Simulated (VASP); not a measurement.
# Electron bands of Ca₂Ge

Ca₂Ge, cubic, space group Fm3̄m (No. 225), a = 7.187 Å. The bands below were computed with LDA in VASP (10 × 10 × 10 k-points). Zero is the top of the valence band.

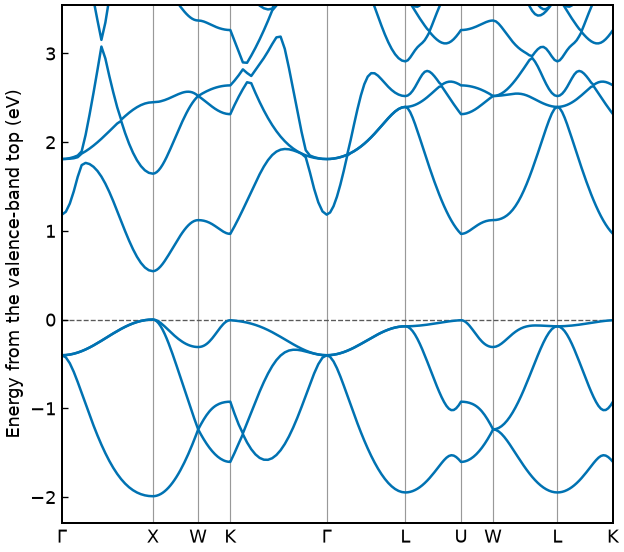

Both band edges lie at X on this path. The smallest gap on the path, 0.55 eV, is a vertical one to within 0.01 eV. Another maximum, at K and U, lies only 8 meV lower. The top valence bands (3 of them) reach down to −2.0 eV. Gaps from LDA tend to fall short of measured ones, often by a third or more. The run leaves out spin–orbit coupling, which splits some of these bands by up to a few tenths of an eV. The run says nothing on whether this crystal structure is the stable one.

Run time: 3.7 min on 4 MPI ranks of AMD EPYC 7R43 (Zen 3), shared host (VASP, SCF and bands, LDA, Ca2Ge, 3 atoms, k-mesh 10×10×10, cutoff 410 eV).
